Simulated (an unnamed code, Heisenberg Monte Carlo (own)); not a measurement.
# LaFe2Ge2: checking a spin model with pencil and paper

Task: from a short table of exchange couplings for LaFe2Ge2, derive the molecular field and what follows from it.

Program: the unnamed code. Level of theory: PBEsol; plane-wave spin-polarised DFT, collinear, PAW, exchange couplings from one run's states; PAW set soft_1. Results are calculated unless marked as measured.

In doubt: couplings from runs with rigid moments are approximate, which bears on exchange couplings and what follows from them.

### Step 1. Starting point

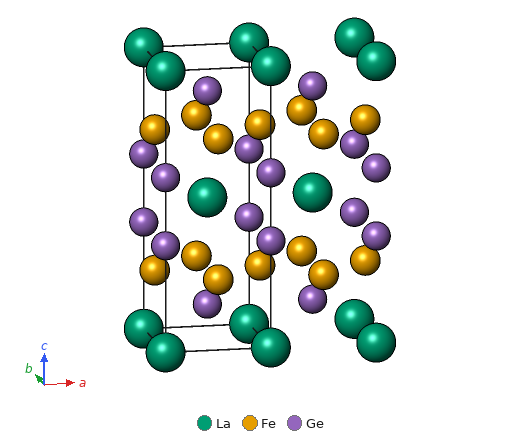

The cell as given, slightly off an axis (lanthanum teal, iron orange, germanium purple). 2×1×1 cells are drawn. This picture shows the conventional cell, with its axes. Some periodic images of atoms are drawn too.

### Step 2. What the run gave

The input, input.yaml:

```yaml
crystal:
  lattice:
    - [-2.0405867247, 2.0405867247, 5.4789382642]
    - [2.0405867247, -2.0405867247, 5.4789382642]
    - [2.0405867247, 2.0405867247, -5.4789382642]
  atoms:
    - { symbol: La, position: [0.0, 0.0, 0.0] }
    - { symbol: Fe, position: [0.75, 0.25, 0.5], spin: 2.3 }
    - { symbol: Fe, position: [0.25, 0.75, 0.5], spin: 2.3 }
    - { symbol: Ge, position: [0.62101412, 0.62101412, 0.0] }
    - { symbol: Ge, position: [0.37898588, 0.37898588, 0.0] }
magnetization:
  spin_polarized: true
kpoints:
  mp_grid: { grid: [14, 14, 14] }
  band_path:
    path:
      - [0.0, 0.0, 0.0]
      - [0.0, 0.0, 0.5]
      - [0.25, 0.25, 0.25]
      - [0.0, 0.5, 0.0]
      - [0.0, 0.0, 0.0]
      - [0.5, 0.5, -0.5]
      - [0.2846782608, 0.7153217392, -0.2846782608]
    npoints: 11
hamiltonian:
  xc: pbesol
  pseudopotentials: { kind: paw, paw: { folder: soft_1 }, xc_functional: pbe }
scf:
  occupations: { method: fermi_dirac, width: 0.1 }
  lower_state_search: "off"
output:
  write_bands: true
  eigenstates:
    nscf_kmesh: { grid: [14, 14, 14] }
    top_band: c72
    exchange_couplings: { magnetic: [{ species: Fe }] }
checkpoint:
  read: ground.run
```

The run is started by

```
$ dft run input.yaml --threads 4 --pin off --max-ram 8192MiB --backend cpu --events-out ev --progress --plain --runs-dir out
```

Numbers of over 12 decimals in the logs are rounded to 6 here.

What it wrote:

```text
[...]
k-point 0 ↑: bands = [... 32 lower, 11.4739, 11.6373, 12.3167, 12.3167, 12.4190, 12.7956, 14.5871, 14.5871, ... 6 higher]
  k-point 1 ↑: bands = [... 32 lower, 11.4718, 11.6017, 11.9635, 12.3720, 12.6764, 12.7821, 14.1357, 14.7207, ... 6 higher]
  k-point 2 ↑: bands = [... 32 lower, 11.4362, 11.5057, 11.6549, 12.4962, 12.7638, 12.8237, 13.4268, 15.0381, ... 6 higher]
  k-point 243 ↓: bands = [... 32 lower, 12.8790, 14.1325, 14.1325, 14.3045, 14.6148, 14.8344, 15.1849, 15.4232, ... 6 higher]
[key lines of the parts left out:]
SCF converged after 3 iterations
Magnetization: 4.6114 μB (37.8057 up, 33.1943 down)
Free energy (F): -23568.369596 eV
Fermi energy:    13.324801 eV
```

It took 3.9 min on 4 threads of Arm Neoverse V2, shared host; peak memory 2.7 GiB.

No rotation is typed; constrained moments failed or did not fit here, and the run fell back to rigid ones.

This run about the ferromagnetic state, at rigid moments, gave the couplings below. The convention is E = −Σ J_ij e_i·e_j over ordered pairs of unit vectors, so every pair counts twice and J > 0 favours parallel moments. The Fe atoms that carry the moments see the same couplings, so one of them stands for all; s is +1 for neighbours whose moment is parallel in this state and −1 for opposed ones.

```
distance (Å)  neighbours z   s  J (meV)
        2.89             4  +1       20
        4.08             4  +1    -3.56
        5.48             2  +1   -0.845
        5.77             4  +1   -0.453
        6.19             8  +1   -0.935
        6.45             8  +1   -0.107
        6.83             4  +1      2.3
        6.83             4  +1    0.917
        7.96             8  +1   0.0546
        8.16             4  +1   -0.559
        8.47            16  +1  -0.0745
        8.66             4  +1   -0.941
```

Shells beyond 8.66 Å are left out: from this cut on the running sum stays, over the next shells, within 2.5 % of the sum out to 11.8 Å, so closeness to the program's value is partly built in; the exercise shows the formula.

### Step 3. Mean-field temperature

In mean field each spin sees h = 2 J₀ m along its own direction, with J₀ = Σ z s J (the 2 comes from counting each pair twice). For classical unit spins m = coth x − 1/x with x = h/k_BT, which is x/3 for small x, so order sets in at k_BT = 2 J₀/3.

| distance (Å) | z × s × J | term (meV) | running J₀ (meV) | 2 J₀/3k_B (K) |
| --- | --- | --- | --- | --- |
| 2.89 | 4 × (+1) × (20) | 80 | 80 | 619 |
| 4.08 | 4 × (+1) × (-3.56) | -14.2 | 65.8 | 509 |
| 5.48 | 2 × (+1) × (-0.845) | -1.69 | 64.1 | 496 |
| 5.77 | 4 × (+1) × (-0.453) | -1.81 | 62.3 | 482 |
| 6.19 | 8 × (+1) × (-0.935) | -7.48 | 54.8 | 424 |
| 6.45 | 8 × (+1) × (-0.107) | -0.856 | 53.9 | 417 |
| 6.83 | 4 × (+1) × (2.3) | 9.2 | 63.1 | 488 |
| 6.83 | 4 × (+1) × (0.917) | 3.67 | 66.8 | 517 |
| 7.96 | 8 × (+1) × (0.0546) | 0.437 | 67.2 | 520 |
| 8.16 | 4 × (+1) × (-0.559) | -2.24 | 65.0 | 503 |
| 8.47 | 16 × (+1) × (-0.0745) | -1.19 | 63.8 | 494 |
| 8.66 | 4 × (+1) × (-0.941) | -3.76 | 60.0 | 464 |

With k_B = 0.08617 meV/K: T = 2 × 60.03 / (3 × 0.08617) = 464 K. The program, summing all shells, gives 476 K.

### Step 4. Energies of other orders

The energy of a collinear order is −Σ z s J a spin, with the signs s of that order. Summed by program over every pair out to 11.8 Å, against the free energies of self-consistent runs at a smearing of 0.1 eV (meV a magnetic atom, above «ferro ++»; q in fractions of the reciprocal vectors of the smallest cell):

| typed order | from the couplings | self-consistent | largest moment (μB) |
| --- | --- | --- | --- |
| antiferro q=(1/2,1/2,1/2) +−+− | 7.70 | 6.51 | 2.26 |
| antiferro q=(0,1/2,0) +−+− | 68.1 | 10.6 | 2.05 |
| antiferro q=(1/2,1/2,1/2) +−−+ | 134 | 12.9 | 2.14 |
| antiferro +− | 175 | 61.3 | 2.01 |

### Step 5. Summary of results

| Item | Value |
| --- | --- |
| J₀ from the table | 60.0 meV |
| mean-field temperature by hand | 464 K |
| mean-field temperature of the program | 476 K |

In words: The table gives J₀ = 60.0 meV and a mean-field temperature of 464 K, 2.5 % from the program's value. Summed by distance, the neighbours at 2.89 Å support the order most, with 80 meV. The negative terms, 8 of 12, work against the order and lower J₀ by 33.3 meV together. The couplings miss the energies of the other orders by up to 938 %; leaving out the last 1 Å of pairs moves the sums by up to 0.984 meV. Fluctuations lower the estimate: 164 K by Tyablikov, 202 K by Monte Carlo (own code), smoothed heat-capacity peak and 217 K by its susceptibility peak, against 476 K in mean field.

**Limits.** In sibling runs with other settings (strain; 6 of 6 at rigid moments) the mean-field temperature, where this order stays the lowest by its couplings, runs from 569 to 696 K; it is not, or not firmly, in 3 (isotropic strain -2 %, isotropic strain -4 % and isotropic strain -1 %). This exercise is set only for crystals whose listed pairs give the program's mean-field value within 4 %, so that agreement is no test of the method. Temperatures are for classical spins of fixed length. Couplings at rigid moments can miss size and sign. The cell is a computed entry of a database, at its computed volume; whether it is the phase that this substance takes at low temperature was not checked, so the results belong to this structure alone. The program's own search for lower states was off in the run that this rests on.

[Logs and program files are shortened in this print: banners, set-up blocks, solver, clock and traceback lines can be left out without a mark of their own.]

[Logs are printed without paths, hosts, clocks, repeated set-up lines and the standing remarks that a program may print on its own settings, such as how far it seeks lower states.]

[Hosts, paths, dates, database ids (printed as entryN), source tags and the programs' standing remarks are cut or masked in the printed files.]

[Where a cell is said to come from a database of computed structures, the database is the Materials Project.]
